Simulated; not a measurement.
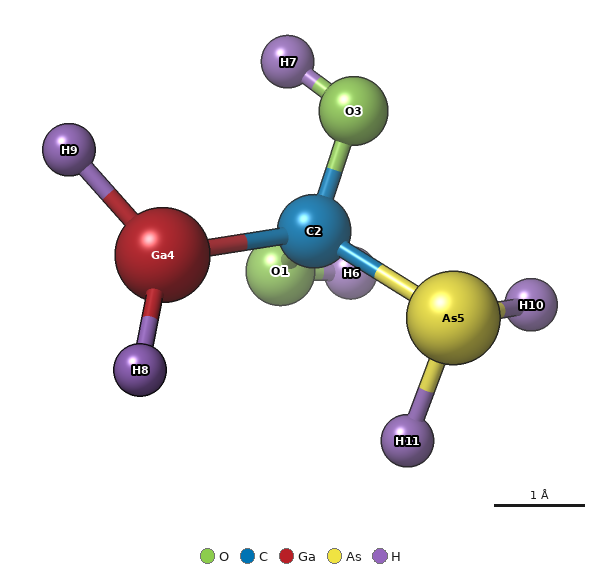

*The input geometry (ball-and-stick view, seen at a tilt; atoms are numbered from 1 in the order of the input). Sticks mark near contacts.*

Molecular dynamics, with input and output: CH6AsGaO2

System: CH6AsGaO2.
Method: RKS PBE/def2-SVP.

The geometry comes from this level: PBE0-D4/def2-TZVP. Figures and captions count atoms from 1; the log counts them from 0 in places.

**Input file**
```yaml
crystal:
  periodic: [false, false, false]
  atoms:
    - {symbol: O, position_ang: [-0.635999, 1.275190, 0.068463]}
    - {symbol: C, position_ang: [0.217404, 0.158977, 0.105081]}
    - {symbol: O, position_ang: [1.426813, 0.462250, 0.765728]}
    - {symbol: Ga, position_ang: [-0.902826, -1.212771, 1.065797]}
    - {symbol: As, position_ang: [0.825764, -0.485294, -1.683152]}
    - {symbol: H, position_ang: [-0.230227, 1.963145, -0.476914]}
    - {symbol: H, position_ang: [1.219590, 0.699419, 1.677115]}
    - {symbol: H, position_ang: [-1.752837, -2.283674, 0.301562]}
    - {symbol: H, position_ang: [-0.857776, -1.128496, 2.636710]}
    - {symbol: H, position_ang: [1.247468, 0.907441, -2.154494]}
    - {symbol: H, position_ang: [-0.557373, -0.356187, -2.305908]}
basis:
  gaussian: {orbitals: def2-SVP}
hamiltonian: {xc: {name: PBE}}
md: {timestep: 0.5 fs, n_steps: 20, ensemble: nvt_nose_hoover, temperature: 1000, initial_velocities: maxwell_boltzmann, seed: 931}
```

Run on 4 threads of Intel Xeon @ 2.80GHz, 23 GiB of memory available, shared host.

Command:
```bash
dft run in.yaml --threads 4 --pin off --events-out ev --progress --plain --max-ram 10444MiB
```

**Log**
```
Functional definition: PBE
  name "PBE"
  cite "Perdew, Burke & Ernzerhof, Phys. Rev. Lett. 77, 3865 (1996) doi:10.1103/PhysRevLett.77.3865"
  parent pbe
  parameter kappa = 0.804
  parameter beta = 0.06672455060314922
  exchange = pbe_x(kappa = kappa, mu = beta*pi^2/3)
  correlation = pbe_c(beta = beta)
1510 factors; their error is unknown
mean field evaluation 1: about -118397.3552 eV, gradient 6.9e1 eV
mean field evaluation 2: about -118319.3487 eV, gradient 1.8e2 eV
mean field evaluation 4: about -118405.6684 eV, gradient 9.4e0 eV
mean field evaluation 8: about -118405.8060 eV, gradient 1.4e-1 eV
mean field evaluation 16: about -118405.7257 eV, gradient 1.6e-3 eV
mean field -118405.72565134 eV, -4351.3301594035 hartree, gradient 6.5e-5 eV, S^2 0.000000; 0 other end points of the search recorded, 0 dependent functions left out
the calculation of the forces begins
reference -118405.72569301 eV, -4351.3301609345 hartree; 46, 46 occupied and 90, 90 virtual orbitals, 1510 factors
md step     0: t =     0.00 fs  T =  1000.0 K  F+E_penalty+E_count = -118405.72565134 eV  E_kin = 1.163340 eV  conserved = -118404.56231135 eV  (28 SCF iters)
these checks for a lower state are left out or cut short: starts, cluster_reference, orbital_swaps, neighbouring_geometries, increment
1510 factors; their error is unknown
mean field -118405.71708466 eV, -4351.3298445836 hartree, gradient 1.0e-5 eV, S^2 0.000000; 0 other end points of the search recorded, 0 dependent functions left out
[... from here on the field's lines of each further geometry are left out, up to the last ...]
md step     1: t =     0.50 fs  T =   993.0 K  F+E_penalty+E_count = -118405.71708466 eV  E_kin = 1.155147 eV  conserved = -118404.56193774 eV  (30 SCF iters)
md step     2: t =     1.00 fs  T =   952.8 K  F+E_penalty+E_count = -118405.66936633 eV  E_kin = 1.108386 eV  conserved = -118404.56098116 eV  (30 SCF iters)
md step     3: t =     1.50 fs  T =   890.8 K  F+E_penalty+E_count = -118405.59628117 eV  E_kin = 1.036360 eV  conserved = -118404.55992512 eV  (30 SCF iters)
md step     4: t =     2.00 fs  T =   820.8 K  F+E_penalty+E_count = -118405.51391659 eV  E_kin = 0.954890 eV  conserved = -118404.55903910 eV  (29 SCF iters)
md step     5: t =     2.50 fs  T =   754.6 K  F+E_penalty+E_count = -118405.43620750 eV  E_kin = 0.877822 eV  conserved = -118404.55841428 eV  (30 SCF iters)
md step     6: t =     3.00 fs  T =   700.7 K  F+E_penalty+E_count = -118405.37315755 eV  E_kin = 0.815138 eV  conserved = -118404.55807344 eV  (30 SCF iters)
md step     7: t =     3.50 fs  T =   663.9 K  F+E_penalty+E_count = -118405.33026289 eV  E_kin = 0.772316 eV  conserved = -118404.55803614 eV  (31 SCF iters)
md step     8: t =     4.00 fs  T =   644.7 K  F+E_penalty+E_count = -118405.30815213 eV  E_kin = 0.749965 eV  conserved = -118404.55832303 eV  (31 SCF iters)
md step     9: t =     4.50 fs  T =   639.2 K  F+E_penalty+E_count = -118405.30235639 eV  E_kin = 0.743633 eV  conserved = -118404.55891745 eV  (30 SCF iters)
md step    10: t =     5.00 fs  T =   639.8 K  F+E_penalty+E_count = -118405.30379098 eV  E_kin = 0.744359 eV  conserved = -118404.55969889 eV  (31 SCF iters)
md step    11: t =     5.50 fs  T =   636.9 K  F+E_penalty+E_count = -118405.30091243 eV  E_kin = 0.740885 eV  conserved = -118404.56037929 eV  (31 SCF iters)
md step    12: t =     6.00 fs  T =   622.6 K  F+E_penalty+E_count = -118405.28438067 eV  E_kin = 0.724309 eV  conserved = -118404.56052119 eV  (31 SCF iters)
md step    13: t =     6.50 fs  T =   596.8 K  F+E_penalty+E_count = -118405.25357109 eV  E_kin = 0.694327 eV  conserved = -118404.55980206 eV  (31 SCF iters)
md step    14: t =     7.00 fs  T =   569.8 K  F+E_penalty+E_count = -118405.22072218 eV  E_kin = 0.662897 eV  conserved = -118404.55849992 eV  (31 SCF iters)
md step    15: t =     7.50 fs  T =   558.0 K  F+E_penalty+E_count = -118405.20595223 eV  E_kin = 0.649130 eV  conserved = -118404.55762381 eV  (31 SCF iters)
md step    16: t =     8.00 fs  T =   571.8 K  F+E_penalty+E_count = -118405.22228252 eV  E_kin = 0.665174 eV  conserved = -118404.55805214 eV  (30 SCF iters)
md step    17: t =     8.50 fs  T =   605.9 K  F+E_penalty+E_count = -118405.26323014 eV  E_kin = 0.704841 eV  conserved = -118404.55949607 eV  (30 SCF iters)
md step    18: t =     9.00 fs  T =   642.5 K  F+E_penalty+E_count = -118405.30693913 eV  E_kin = 0.747399 eV  conserved = -118404.56083367 eV  (30 SCF iters)
md step    19: t =     9.50 fs  T =   664.1 K  F+E_penalty+E_count = -118405.33233143 eV  E_kin = 0.772525 eV  conserved = -118404.56130934 eV  (30 SCF iters)
the calculation of the forces begins
reference -118405.33077993 eV, -4351.3156481467 hartree; 46, 46 occupied and 90, 90 virtual orbitals, 1510 factors
1510 factors; their error is unknown
mean field evaluation 192: about -118405.4114 eV, gradient 9.1e-2 eV
mean field -118405.33073736 eV, -4351.3156465823 hartree, gradient 1.2e-5 eV, S^2 0.000000; 1 other end points of the search recorded, 0 dependent functions left out
the calculation of the forces begins
reference -118405.33077993 eV, -4351.3156481467 hartree; 46, 46 occupied and 90, 90 virtual orbitals, 1510 factors
md step    20: t =    10.00 fs  T =   663.2 K  F+E_penalty+E_count = -118405.33073736 eV  E_kin = 0.771486 eV  conserved = -118404.56098028 eV  (29 SCF iters)
```

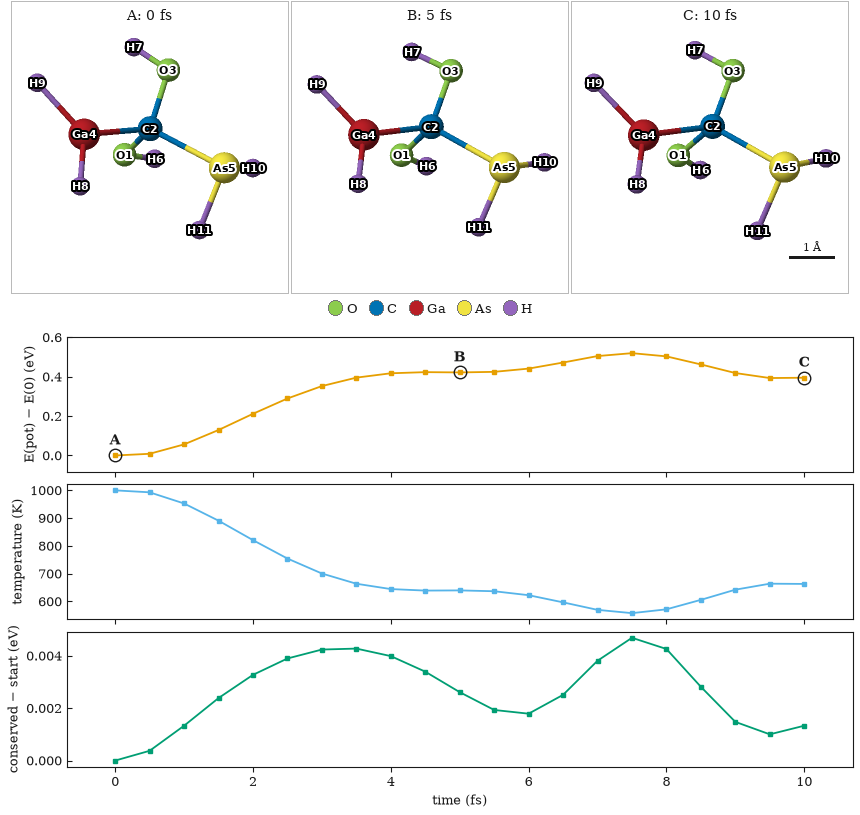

*Frames of the molecular dynamics (ball-and-stick, seen at a tilt) above the curves, on which the letters mark them.*

The trajectory kept here has 21 frames over 10 fs. The temperature starts at 1000 K, ranges from 558 to 1000 K and averages 616 K over the second half. The potential energy ends 0.395 eV above its first value. The conserved quantity stays within 0.0047 eV. After an unweighted best fit of the last frame on the first, the root-mean-square displacement is 0.21 Å, and H10 has moved furthest (0.43 Å).

```
Total energy: -118405.33077993 eV, -4351.3156481467 hartree
Atom 0 at    -0.745159     1.234437     0.160539 Å, force     0.499619    -1.896057     1.268405 eV/Å
Atom 1 at     0.295452     0.146978     0.104676 Å, force    -1.701666     0.615951    -0.909200 eV/Å
Atom 2 at     1.496591     0.466407     0.682256 Å, force    -0.229593     0.759146     1.752663 eV/Å
Atom 3 at    -0.919203    -1.195210     1.060601 Å, force     0.105581    -0.448057     0.289586 eV/Å
Atom 4 at     0.839380    -0.490087    -1.681198 Å, force    -1.276044    -0.534413    -1.008388 eV/Å
Atom 5 at    -0.636593     1.978981    -0.431657 Å, force     0.626698     0.652935    -0.931130 eV/Å
Atom 6 at     1.198572     0.679555     1.607088 Å, force     0.870140     0.031832    -0.286657 eV/Å
Atom 7 at    -1.772583    -2.386951     0.386136 Å, force     0.126001     0.424760    -0.034556 eV/Å
Atom 8 at    -0.901697    -1.234162     2.690828 Å, force     0.030029     0.257052    -0.430738 eV/Å
Atom 9 at     1.613415     0.734347    -2.205078 Å, force    -0.225541     0.321131     0.114022 eV/Å
Atom 10 at    -0.616442    -0.104749    -2.286781 Å, force     1.174776    -0.184280     0.175993 eV/Å
Dipole moment:     0.017101     0.329152     0.011364 e Å
```

**Trajectory as extended XYZ (Å, eV, eV/Å), 9 of the 21 frames kept, from step=0 to step=20**
```
11
Properties=species:S:1:pos:R:3:forces:R:3 step=0 time_fs=0.0 energy=-118405.72565 temperature=1000.0
O    -0.6360    1.2752    0.0685   -0.6780  -0.3413   0.4595
C     0.2174    0.1590    0.1051   -0.0401   0.1752   0.1223
O     1.4268    0.4622    0.7657    0.5674  -0.2345  -0.5113
Ga   -0.9028   -1.2128    1.0658    0.0294   0.0695  -0.0689
As    0.8258   -0.4853   -1.6832    0.3345  -0.5369  -0.1392
H    -0.2302    1.9631   -0.4769    0.3296   0.4856  -0.4156
H     1.2196    0.6994    1.6771   -0.2173   0.1765   0.6472
H    -1.7528   -2.2837    0.3016   -0.1232  -0.1601  -0.0770
H    -0.8578   -1.1285    2.6367    0.0020   0.0158   0.1950
H     1.2475    0.9074   -2.1545    0.0687   0.2978  -0.0791
H    -0.5574   -0.3562   -2.3059   -0.2730   0.0525  -0.1329
11
Properties=species:S:1:pos:R:3:forces:R:3 step=2 time_fs=1.0 energy=-118405.66937 temperature=952.8
O    -0.6465    1.2723    0.0765   -0.6797  -0.7401   0.7265
C     0.2287    0.1555    0.1092   -0.3246   0.4084  -0.3074
O     1.4339    0.4613    0.7521    0.0535   0.3311   1.6302
Ga   -0.9046   -1.2110    1.0654    0.1242   0.1150  -0.2081
As    0.8264   -0.4860   -1.6827    1.0028  -0.0465  -0.1538
H    -0.2887    1.9804   -0.4696    0.5096   0.5234  -0.5585
H     1.1811    0.6995    1.7002    0.4518  -0.2391  -1.1349
H    -1.7463   -2.2876    0.3203   -0.2054  -0.2326  -0.1782
H    -0.8637   -1.1455    2.6229    0.0201   0.0686   0.4050
H     1.3107    0.9281   -2.1792   -0.2055  -0.3316   0.1671
H    -0.5335   -0.3396   -2.2841   -0.7468   0.1434  -0.3880
11
Properties=species:S:1:pos:R:3:forces:R:3 step=5 time_fs=2.5 energy=-118405.43621 temperature=754.6
O    -0.6629    1.2672    0.0893   -0.3350  -0.5500   0.5398
C     0.2451    0.1509    0.1148   -0.7192   0.6604  -0.9095
O     1.4445    0.4603    0.7336   -0.4530   0.7495   3.2611
Ga   -0.9072   -1.2084    1.0648    0.2154   0.1413  -0.3575
As    0.8277   -0.4870   -1.6820    1.7157   0.3934  -0.2097
H    -0.3676    2.0142   -0.4679    0.4177  -0.1199  -0.2051
H     1.1329    0.6949    1.7122    1.1707  -0.4348  -2.2513
H    -1.7403   -2.2978    0.3450   -0.2746  -0.2778  -0.2808
H    -0.8723   -1.1697    2.6099    0.0410   0.1329   0.6179
H     1.4011    0.9520   -2.2128   -0.5644  -0.9617   0.4454
H    -0.5121   -0.3119   -2.2590   -1.2143   0.2666  -0.6501
11
Properties=species:S:1:pos:R:3:forces:R:3 step=8 time_fs=4.0 energy=-118405.30815 temperature=644.7
O    -0.6799    1.2613    0.1028    0.0326  -0.0419   0.1467
C     0.2601    0.1476    0.1188   -1.0947   0.7617  -1.4448
O     1.4545    0.4602    0.7194   -0.4912   0.7999   3.2976
Ga   -0.9097   -1.2057    1.0641    0.2310   0.0873  -0.3679
As    0.8295   -0.4879   -1.6815    1.7205   0.5738  -0.4183
H    -0.4375    2.0452   -0.4704    0.2895  -0.9496   0.3131
H     1.1092    0.6815    1.6782    1.4102  -0.2572  -1.8075
H    -1.7401   -2.3137    0.3638   -0.2581  -0.2163  -0.3059
H    -0.8799   -1.1910    2.6098    0.0485   0.1740   0.6283
H     1.4795    0.9557   -2.2369   -0.8061  -1.2337   0.6032
H    -0.5159   -0.2786   -2.2475   -1.0822   0.3021  -0.6444
11
Properties=species:S:1:pos:R:3:forces:R:3 step=10 time_fs=5.0 energy=-118405.30379 temperature=639.8
O    -0.6911    1.2573    0.1120    0.1836   0.0966   0.0341
C     0.2691    0.1461    0.1201   -1.3354   0.7551  -1.7356
O     1.4608    0.4608    0.7124   -0.1780   0.6433   2.3972
Ga   -0.9113   -1.2039    1.0635    0.2075   0.0066  -0.2883
As    0.8309   -0.4884   -1.6811    1.3513   0.6164  -0.6355
H    -0.4805    2.0556   -0.4690    0.2950  -1.2326   0.4778
H     1.1099    0.6692    1.6333    1.2134   0.0467  -0.6265
H    -1.7430   -2.3271    0.3727   -0.2042  -0.1199  -0.2832
H    -0.8845   -1.2032    2.6173    0.0459   0.1913   0.5162
H     1.5225    0.9437   -2.2460   -0.8969  -1.2614   0.6503
H    -0.5316   -0.2528   -2.2475   -0.6822   0.2580  -0.5067
11
Properties=species:S:1:pos:R:3:forces:R:3 step=12 time_fs=6.0 energy=-118405.28438 temperature=622.6
O    -0.7023    1.2534    0.1212    0.2702  -0.0315   0.1051
C     0.2771    0.1452    0.1199   -1.5481   0.7134  -1.9245
O     1.4670    0.4617    0.7068    0.4472   0.3162   0.6657
Ga   -0.9129   -1.2021    1.0630    0.1717  -0.0968  -0.1591
As    0.8325   -0.4889   -1.6809    0.8270   0.6045  -0.8593
H    -0.5206    2.0545   -0.4632    0.3633  -1.2007   0.4299
H     1.1220    0.6576    1.5829    0.6604   0.4981   1.3139
H    -1.7479   -2.3415    0.3789   -0.1292   0.0043  -0.2392
H    -0.8886   -1.2136    2.6297    0.0397   0.2047   0.3343
H     1.5569    0.9198   -2.2489   -0.9299  -1.1855   0.6540
H    -0.5537   -0.2246   -2.2523   -0.1721   0.1734  -0.3208
11
Properties=species:S:1:pos:R:3:forces:R:3 step=15 time_fs=7.5 energy=-118405.20595 temperature=558.0
O    -0.7188    1.2473    0.1352    0.3281  -0.7248   0.5517
C     0.2866    0.1449    0.1169   -1.7543   0.6465  -1.8884
O     1.4770    0.4635    0.6989    1.2363  -0.1160  -1.6837
Ga   -0.9153   -1.1995    1.0621    0.1218  -0.2603   0.0573
As    0.8351   -0.4894   -1.6807   -0.0061   0.4317  -1.0984
H    -0.5739    2.0325   -0.4478    0.5229  -0.5755  -0.0384
H     1.1499    0.6503    1.5370   -0.1596   1.0261   3.7350
H    -1.7574   -2.3627    0.3841   -0.0087   0.1996  -0.1550
H    -0.8941   -1.2254    2.6536    0.0308   0.2245   0.0083
H     1.5920    0.8632   -2.2417   -0.8512  -0.8708   0.5688
H    -0.5886   -0.1795   -2.2648    0.5400   0.0189  -0.0572
11
Properties=species:S:1:pos:R:3:forces:R:3 step=18 time_fs=9.0 energy=-118405.30694 temperature=642.5
O    -0.7348    1.2403    0.1499    0.3891  -1.6419   1.1489
C     0.2930    0.1458    0.1104   -1.7759   0.6216  -1.4027
O     1.4885    0.4651    0.6891    0.4858   0.3032  -0.0993
Ga   -0.9177   -1.1969    1.0612    0.0983  -0.3933   0.2212
As    0.8378   -0.4898   -1.6809   -0.7802  -0.0317  -1.1288
H    -0.6160    1.9987   -0.4335    0.6410   0.3528  -0.7218
H     1.1770    0.6633    1.5636    0.3767   0.5683   1.8778
H    -1.7670   -2.3797    0.3859    0.0866   0.3565  -0.0742
H    -0.8988   -1.2324    2.6777    0.0288   0.2455  -0.2852
H     1.6091    0.7883   -2.2224   -0.5632  -0.2631   0.3470
H    -0.6122   -0.1339   -2.2787    1.0131  -0.1179   0.1170
11
Properties=species:S:1:pos:R:3:forces:R:3 step=20 time_fs=10.0 energy=-118405.33074 temperature=663.2
O    -0.7452    1.2344    0.1605    0.4996  -1.8961   1.2684
C     0.2955    0.1470    0.1047   -1.7017   0.6160  -0.9092
O     1.4966    0.4664    0.6823   -0.2296   0.7591   1.7527
Ga   -0.9192   -1.1952    1.0606    0.1056  -0.4481   0.2896
As    0.8394   -0.4901   -1.6812   -1.2760  -0.5344  -1.0084
H    -0.6366    1.9790   -0.4317    0.6267   0.6529  -0.9311
H     1.1986    0.6796    1.6071    0.8701   0.0318  -0.2867
H    -1.7726   -2.3870    0.3861    0.1260   0.4248  -0.0346
H    -0.9017   -1.2342    2.6908    0.0300   0.2571  -0.4307
H     1.6134    0.7343   -2.2051   -0.2255   0.3211   0.1140
H    -0.6164   -0.1047   -2.2868    1.1748  -0.1843   0.1760
```

**Summary**

```json
{"quantity": "outcome", "value": "finished"}
{"quantity": "mean temperature over the second half", "value": "616 K"}
{"quantity": "trajectory", "value": "20 steps, 10 fs"}
{"quantity": "ensemble", "value": "nvt_nose_hoover"}
{"quantity": "temperature in the input", "value": "1000 K"}
{"quantity": "time step", "value": "0.5 fs"}
{"quantity": "potential energy (last step)", "value": "−118405.3308 eV"}
{"quantity": "SCF solution under orbital rotations (last step)", "value": "stable"}
{"quantity": "largest force (length of the vector) (last step)", "value": "2.335 eV/Å"}
{"quantity": "dipole moment (last step)", "value": "1.58 D"}
{"quantity": "wall time", "value": "28 s (CPU time 1.7 min)"}
{"quantity": "peak memory", "value": "0.53 GiB"}
```

**Remarks**

So short a trajectory is not equilibrated. The temperature stays far from the 1000 K of the thermostat over the second half: the run isn't equilibrated.
